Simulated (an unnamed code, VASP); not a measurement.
**CoO: VASP beside the unnamed code**

Aim: how closely do two programs agree when they are given the same cell, functional and k mesh? The cell comes out of the VASP series on this material, whose earlier steps may have relaxed, scaled or displaced it; both programs get it as it stands.

Program: the unnamed code. Level of theory: plane waves, with VASP 6.6.1 beside it; relaxation of cell and atoms at PBEsol and relaxation of cell and atoms at PBE. Results are calculated unless marked as measured.

### Step 1. Starting point

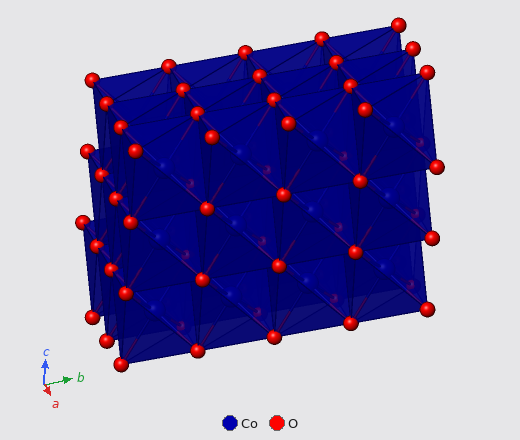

The starting structure, seen slightly off an axis (cobalt blue, oxygen red). 2×3×1 cells are drawn. Some periodic images of atoms are drawn too.

Structure file:

```cif
data_structure
_symmetry_space_group_name_H-M 'P 1'
_symmetry_Int_Tables_number 1
_cell_length_a 2.7445
_cell_length_b 2.7445
_cell_length_c 6.1924
_cell_angle_alpha 63.691
_cell_angle_beta 63.691
_cell_angle_gamma 60.000
_cell_volume 34.70
loop_
_atom_site_label
_atom_site_type_symbol
_atom_site_fract_x
_atom_site_fract_y
_atom_site_fract_z
_atom_site_occupancy
Co1 Co 0.00000 0.00000 0.00000 1
Co2 Co 0.00000 0.00000 0.50000 1
O3 O 0.50000 0.50000 0.25000 1
O4 O 0.50000 0.50000 0.75000 1
```

### Step 2. The unnamed code: relaxation of cell and atoms, PBEsol

The unnamed code runs on its default PAW (the set named soft_2) files.

The relaxed volume is the usual yardstick between codes: its relative difference is about their pressure difference at one cell divided by the bulk modulus.

File input.yaml:

```yaml
crystal:
  lattice:
    - [0.0, 1.9406745582, 1.9406745582]
    - [1.9406745582, 0.0, 1.9406745582]
    - [4.3652752119, 4.3652752119, -0.4839260955]
  atoms:
    - { symbol: Co, position: [0.0, 0.0, 0.0], spin: 2.0 }
    - { symbol: Co, position: [0.0, 0.0, 0.5], spin: -2.0 }
    - { symbol: O, position: [0.5, 0.5, 0.25] }
    - { symbol: O, position: [0.5, 0.5, 0.75] }
hamiltonian:
  xc: pbesol
  pseudopotentials: { kind: paw }
magnetization:
  spin_polarized: true
kpoints:
  mp_grid: { grid: [14, 14, 14] }
scf:
  occupations: { method: gaussian, width: 0.05 }
relax:
  f_tol: 0.01
  max_steps: 60
  cell: { stress_tol: 0.05 }
output:
  forces: true
  stress: true
  write_density: true
  write_potential: true
  elf: true
  volumetric_format: npy
```

Started as:

```
dft run input.yaml --threads 4 --pin off --max-ram 9216MiB --backend cpu --events-out ev --progress --plain --runs-dir out
```

Numbers of over 12 decimals in the logs are rounded to 6 here.

The log of the run:

```text
Engine: dft, aarch64-unknown-linux-gnu
Pseudopotentials: kind: paw
Pseudopotential: Co, paw, valence charge 17, recommended cutoff 420 eV (normal), Co.paw
Pseudopotential: O, paw, valence charge 6, recommended cutoff 420 eV (normal), O.paw
Functional definition: PBEsol
  exchange = pbesol_x
  correlation = pbesol_c
Crystal: 4 atoms, lattice volume = 34.704 Å³
Basis set: ecut = 420 eV, 677 PW (Γ), exchange–correlation on 40×40×90 points (8 copies of the dense FFT grid, shifted against one another)
Bands: 30, of which v1, the nominal top of the filled ones, is band 23 counted from 1 (22 counted from 0)
Symmetry: 12 space group operations
Space group: R-3m (ITA 166), of the structure as read, at distance tolerance 3.3e-5 Å
Magnetic group: BNS 166.102 (UNI 1332), of the structure as read, at distance tolerance 3.3e-5 Å
k-points: 288 of 2744
Non-local potential: Co, projectors of the file, l = 0: 3, l = 1: 2, l = 2: 3, l = 3: 1
Non-local potential: O, projectors of the file, l = 0: 2, l = 1: 2, l = 2: 1
PAW form: soft (Blöchl's): semilocal exchange-correlation on the pseudo side does not see the compensation charge
PAW frozen core: Co, regenerated for the run's functional, and the local potential with it (the file was generated under x = pbe(κ = 0.804, μ = 0.219515), c = pbe(β = 0.066725))
PAW frozen core: O, regenerated for the run's functional, and the local potential with it (the file was generated under x = pbe(κ = 0.804, μ = 0.219515), c = pbe(β = 0.066725))
PAW one-centre angular grid: Co, 590 points (default); XC on 64 Gauss nodes
PAW one-centre angular grid: O, 110 points (default); XC on 64 Gauss nodes
Initial density: superposition of atomic densities (chi_scale 0.1, normalization cell, long waves kept (reshape's long-wave potential 0.00 eV rms))
Starting moments: Σ|m| = 4 μB on 2 of 4 sites
Starting magnetic order: antiferromagnet; a translation exchanges its spin sublattices: spin-degenerate at every k-point
Initial wavefunctions: pseudopotential atomic-orbital guess
Functional: x = pbesol(κ = 0.804, μ = 0.123457), c = pbesol(β = 0.046)
the translation (0, 0, 0.5) carries every atom to within crystal.symmetry.tolerance of an atom of its element with the starting moment reversed, but both spin channels are solved: the dense FFT box has an odd point count along it
SCF iter   1: F=—  HF=-11302.498680 eV  |F-HF|=—  |Δ(HF+E_count)|=         —  Δρ=1.05e-1 (↑1.05e-1 ↓1.05e-1)  dr2=9.20e0  dr2_m=6.86e-1  M=0.000 μB ∫|m|=4.199 μB  β_m=0.30  ethr=3.10e-3  ⟨swp⟩=5.4  Hψ=61212  notcnv=0  defer=62
Mixer restart at iter 1: flushing history
preconditioner: auto → Kerker (q_TF=auto, 2.859 Å⁻¹)  [metal: Δε(μ)=0.003 eV  Ē_g=10.735 eV  σ=0.050 eV  W_gap=0.03  n_scr=16 (ndim 8)  ℏωp=34.5 eV  f_vac=0.000  D(μ)=4.52/eV (n_scr^D=68)]
spin=Collinear: Kerker preconditioning applied to the charge; magnetization (m = ρ↑ − ρ↓) channel mixes plain (no charge-response kernel on spin).
SCF iter   2: F=—  HF=-11303.972391 eV  |F-HF|=—  |Δ(HF+E_count)|=    1.47e0  Δρ=5.70e-2 (↑5.70e-2 ↓5.70e-2)  dr2=1.55e0  dr2_m=6.01e-1  M=0.000 μB ∫|m|=4.434 μB  β_m=0.41  ethr=3.10e-3  ⟨swp⟩=3.8  Hψ=38791  notcnv=0  defer=1062
SCF iter   3: F=—  HF=-11304.916146 eV  |F-HF|=—  |Δ(HF+E_count)|=   9.44e-1  Δρ=3.20e-2 (↑3.20e-2 ↓3.20e-2)  dr2=2.73e-1  dr2_m=2.41e-1  M=-0.000 μB ∫|m|=4.618 μB  β_m=0.64  ethr=3.10e-3  ⟨swp⟩=2.0  Hψ=24669  notcnv=0  defer=1078
SCF iter   4: F=—  HF=-11305.104188 eV  |F-HF|=—  |Δ(HF+E_count)|=         —  Δρ=1.45e-2 (↑1.45e-2 ↓1.45e-2)  dr2=1.14e-1  dr2_m=1.65e-2  M=-0.000 μB ∫|m|=4.897 μB  β_m=0.64  ethr=5.94e-4  ⟨swp⟩=3.1  Hψ=31719  notcnv=0  defer=1086
Mixer restart at iter 4: flushing history
SCF iter   5: F=—  HF=-11305.135916 eV  |F-HF|=—  |Δ(HF+E_count)|=   3.17e-2  Δρ=3.69e-3 (↑3.69e-3 ↓3.69e-3)  dr2=4.22e-3  dr2_m=1.73e-3  M=-0.000 μB ∫|m|=4.875 μB  β_m=0.63  ethr=2.47e-4  ⟨swp⟩=3.4  Hψ=35490  notcnv=0  defer=1102
SCF iter   6: F=—  HF=-11305.129103 eV  |F-HF|=—  |Δ(HF+E_count)|=   6.81e-3  Δρ=4.40e-3 (↑4.30e-3 ↓4.40e-3)  dr2=1.17e-2  dr2_m=1.85e-3  M=0.001 μB ∫|m|=4.904 μB  β_m=0.67  ethr=9.17e-6  ⟨swp⟩=2.0  Hψ=33285  notcnv=0  defer=1112
SCF iter   7: F=—  HF=-11305.128048 eV  |F-HF|=—  |Δ(HF+E_count)|=   1.05e-3  Δρ=1.03e-3 (↑1.03e-3 ↓9.13e-4)  dr2=3.96e-4  dr2_m=1.21e-5  M=0.002 μB ∫|m|=4.899 μB  β_m=0.83  ethr=9.17e-6  ⟨swp⟩=2.0  Hψ=33432  notcnv=0  defer=1112
SCF iter   8: F=—  HF=-11305.128466 eV  |F-HF|=—  |Δ(HF+E_count)|=   4.18e-4  Δρ=3.87e-4 (↑1.71e-4 ↓3.87e-4)  dr2=5.75e-5  dr2_m=9.38e-6  M=-0.001 μB ∫|m|=4.895 μB  β_m=0.90  ethr=8.60e-7  ⟨swp⟩=2.0  Hψ=31898  notcnv=0  defer=1112
SCF iter   9: F=—  HF=-11305.128476 eV  |F-HF|=—  |Δ(HF+E_count)|=   9.56e-6  Δρ=1.46e-4 (↑1.46e-4 ↓1.39e-4)  dr2=1.42e-5  dr2_m=3.30e-7  M=0.000 μB ∫|m|=4.895 μB  β_m=0.87  ethr=1.25e-7  ⟨swp⟩=2.3  Hψ=24853  notcnv=0  defer=1112
SCF iter  10: F=—  HF=-11305.128474 eV  |F-HF|=—  |Δ(HF+E_count)|=   1.39e-6  Δρ=1.59e-4 (↑1.59e-4 ↓1.30e-4)  dr2=2.10e-5  dr2_m=1.05e-6  M=-0.001 μB ∫|m|=4.895 μB  β_m=0.75  ethr=3.08e-8  ⟨swp⟩=2.0  Hψ=30354  notcnv=0  defer=1112
SCF iter  11: F=—  HF=-11305.128472 eV  |F-HF|=—  |Δ(HF+E_count)|=   1.98e-6  Δρ=2.92e-5 (↑2.22e-5 ↓2.92e-5)  dr2=9.39e-7  dr2_m=1.37e-8  M=-0.000 μB ∫|m|=4.895 μB  β_m=0.74  ethr=3.08e-8  ⟨swp⟩=2.0  Hψ=20898  notcnv=0  defer=1112
SCF iter  12: F=—  HF=-11305.128472 eV  |F-HF|=—  |Δ(HF+E_count)|=   1.72e-7  Δρ=3.49e-5 (↑3.21e-5 ↓3.49e-5)  dr2=5.69e-7  dr2_m=1.85e-7  M=0.000 μB ∫|m|=4.896 μB  β_m=0.87  ethr=2.04e-9  ⟨swp⟩=2.4  Hψ=25310  notcnv=0  defer=1112
SCF iter  13: F=—  HF=-11305.128472 eV  |F-HF|=—  |Δ(HF+E_count)|=   1.33e-7  Δρ=2.99e-5 (↑2.17e-5 ↓2.99e-5)  dr2=5.10e-7  dr2_m=4.10e-8  M=0.000 μB ∫|m|=4.896 μB  β_m=0.77  ethr=1.24e-9  ⟨swp⟩=1.7  Hψ=20751  notcnv=0  defer=1112
SCF iter  14: F=—  HF=-11305.128472 eV  |F-HF|=—  |Δ(HF+E_count)|=   2.55e-8  Δρ=1.20e-5 (↑4.91e-6 ↓1.20e-5)  dr2=6.89e-8  dr2_m=5.39e-9  M=0.000 μB ∫|m|=4.896 μB  β_m=0.70  ethr=1.11e-9  ⟨swp⟩=2.0  Hψ=21060  notcnv=0  defer=1112
SCF iter  15: F=-11305.128472 eV  HF=-11305.128472 eV  |F-HF|=2.16e-8  |Δ(HF+E_count)|=   4.85e-9  Δρ=8.26e-6 (↑2.65e-6 ↓8.26e-6)  dr2=2.47e-8  dr2_m=3.59e-9  M=-0.000 μB ∫|m|=4.895 μB  ethr=1.50e-10  ⟨swp⟩=5.7  Hψ=98165  notcnv=0
SCF 1 converged in 15 iterations: F = -11305.128472 eV  dr2 = 2.47e-8
  greatest PAW one-centre occupation: 1.003 electrons in one spin orbital (limit 2), on the Co atom at site 0 (counted from 0), in its partial waves of l = 1
relax step   1: F+E_penalty+E_count = -11305.12847216 eV  Δ(F+E_penalty+E_count) = +0.000e0 eV  max|allowed force component| = 3.534e-5 eV/Å  Δτ_max = 0.0000 Å  P = +1.602 GPa  Ω = 34.704 Å³  (15 SCF iters, dr2 threshold 1.00e-7 eV, accepted)
[...]
relax step   2: F+E_penalty+E_count = -11305.12888911 eV  Δ(F+E_penalty+E_count) = -4.169e-4 eV  max|allowed force component| = 9.680e-5 eV/Å  Δτ_max = 0.0000 Å  P = +0.749 GPa  Ω = 34.813 Å³  energy of the carried Pulay correction = -5.673e-4 eV  (10 SCF iters, dr2 threshold 4.00e-7 eV, accepted)
[...]
relax step   3: F+E_penalty+E_count = -11305.12865019 eV  Δ(F+E_penalty+E_count) = +2.389e-4 eV  max|allowed force component| = 1.492e-4 eV/Å  Δτ_max = 0.0000 Å  P = +0.026 GPa  Ω = 34.909 Å³  energy of the carried Pulay correction = -1.071e-3 eV  (10 SCF iters, dr2 threshold 4.00e-7 eV, accepted)
[...]
relax step   4: F+E_penalty+E_count = -11305.12976153 eV  Δ(F+E_penalty+E_count) = -1.111e-3 eV  max|allowed force component| = 7.994e-5 eV/Å  Δτ_max = 0.0000 Å  P = +0.076 GPa  Ω = 34.909 Å³  stress off target by 8.03e-2 GPa  SCF on the basis re-selected at this cell (its energy is not comparable with the rows above)  (12 SCF iters)
[...]
relax step   5: F+E_penalty+E_count = -11305.12970857 eV  Δ(F+E_penalty+E_count) = +5.296e-5 eV  max|allowed force component| = 5.090e-5 eV/Å  Δτ_max = 0.0000 Å  P = +0.010 GPa  Ω = 34.919 Å³  energy of the carried Pulay correction = -5.590e-5 eV  (7 SCF iters, dr2 threshold 1.61e-8 eV, accepted)
[...]
relax step   6: F+E_penalty+E_count = -11305.12978364 eV  Δ(F+E_penalty+E_count) = -7.507e-5 eV  max|allowed force component| = 4.177e-5 eV/Å  Δτ_max = 0.0000 Å  P = +0.011 GPa  Ω = 34.919 Å³  stress off target by 1.90e-2 GPa  SCF on the basis re-selected at this cell (its energy is not comparable with the rows above)  (8 SCF iters)
basis re-selected at this cell: Δ(F+E_penalty+E_count) = -7.507e-5 eV, ΔP = +0.001 GPa vs the last step (what re-selecting the basis moved, of the pressure what is left beyond the Pulay correction that the steps carried, after the strain that the cell walked since its last selection, with what the two solves' SCF thresholds leave and, on support functions, any second-order correction that the steps lacked; it is no m [...]
SCF converged after 8 iterations
Magnetization: 0.0000 μB (23.0000 up, 23.0000 down)
Absolute magnetization: 4.9049 μB (∫|ρ↑−ρ↓|, with the PAW one-centre terms)
Spin contamination: 2.4241 ħ² per cell (⟨S²⟩ above its minimum at these occupations)
Per-site moments (μB) at R_I (Å): [(2.267023, 0.855336), (-2.267025, 0.855340), (1.1068353792051495e-6, 0.855336), (1.1068353791976598e-6, 0.855336)]
Free energy (F): -11305.129784 eV
Harris-Foulkes:  -11305.129784 eV  (|F-HF|=1.09e-11)
Internal energy: -11305.124282 eV  (E = F + TS)
E sigma→0 (E₀):  -11305.127033 eV
Entropy (-TS):   -0.005502 eV (-1.375 meV/atom)
Fermi energy:    15.755694 eV
--- Per-component energies (eV) ---
  E_band       = -534.324761
  E_kinetic    = 1241.851298
  E_local      = -6552.267282  (includes V_loc(G=0)·N_el)
  E_nonlocal   = 1028.496980
  E_hartree    = 2694.228858
  E_xc         = -455.419809
  E_vxc        = -588.474377  (∫ρ·V_xc dr)
  E_paw        = -3275.626963  (= ΣΔE_a)
  E_vpaw       = -1052.394119  (= ΣTr[D̂ρ^β])
  E_aug_tail   = 0.004983  (compensation charges beyond the density's cutoff)
  E_ewald      = -5986.839762
  E_core_change = 0.447414  (= ΣΔE_core)
  E_smearing   = -0.005502  (= −TS)
  E_closure    = -0.000000  (closes the sum)
  Σ components = -11305.129784   (vs F -11305.129784, Δ=0.00e0)
--- Forces (eV/Å), atoms counted from 1 ---
  atom   1  Co     0.00000000     0.00000000    -0.00000000
  atom   2  Co     0.00000000     0.00000000    -0.00000000
  atom   3  O      0.00004177     0.00004177    -0.00004177
  atom   4  O     -0.00004177    -0.00004177     0.00004177
  max |Σ_I F_I| component: 1.36e-20 eV/Å
--- Stress (GPa, compression-positive) ---
        0.010601      -0.008356       0.008356
       -0.008356       0.010601       0.008356
        0.008356       0.008356       0.010601
  P = ⅓ Tr σ = 0.0106 GPa (0.106 kbar)
--- Band table (eV; the first three rows and the last of 576) ---
  k-point 0 ↑: bands = [... 19 lower, 13.6682, 13.6682, 14.7181, 15.1192, 15.1192, 17.3417, 17.3417, 17.5290, ... 3 higher]
  k-point 1 ↑: bands = [... 19 lower, 13.7823, 13.7823, 14.7242, 15.1173, 15.1173, 17.3238, 17.3238, 17.5971, ... 3 higher]
  k-point 2 ↑: bands = [... 19 lower, 14.0167, 14.0167, 14.7385, 15.1121, 15.1121, 17.2718, 17.2718, 17.7959, ... 3 higher]
  k-point 287 ↓: bands = [... 19 lower, 14.2056, 14.4941, 15.3080, 15.5766, 15.9222, 17.2364, 17.4195, 24.2070, ... 3 higher]
--- Relaxed structure (4 steps of the walk, 4 accepted, 2 SCFs on fresh bases) ---
  F+E_penalty+E_count = -11305.12978364 eV   max|allowed force component| = 4.177e-5 eV/Å   (the final SCF, on the basis selected at the relaxed cell)
  cell:  # Å, volume = 34.9193 Å³
    - [0.0, 1.942641, 1.942641]
    - [1.942641, -4.336808689942018e-19, 1.942641]
    - [4.379416, 4.379416, -0.494135]
  atoms:
    - { symbol: Co, position: [0, 0, 0] }
    - { symbol: Co, position: [2.0816681711721685e-17, 2.0816681711721685e-17, 0.500000] }
    - { symbol: O, position: [0.500001, 0.500001, 0.249999] }
    - { symbol: O, position: [0.499999, 0.499999, 0.750001] }
```

The job ended after 1.9 min (4 threads of Arm Neoverse N1, shared host; peak memory 0.74 GiB).

(Part 1 of 3 ends here.)

[Lines on the potential files, build, host, timing and source positions are cut from VASP's logs without a mark.]

[Logs are printed without paths, hosts, clocks, repeated set-up lines and the standing remarks that a program may print on its own settings, such as how far it seeks lower states.]

[Hosts, paths, dates, database ids (printed as entryN), source tags and the programs' standing remarks are cut or masked in the printed files.]
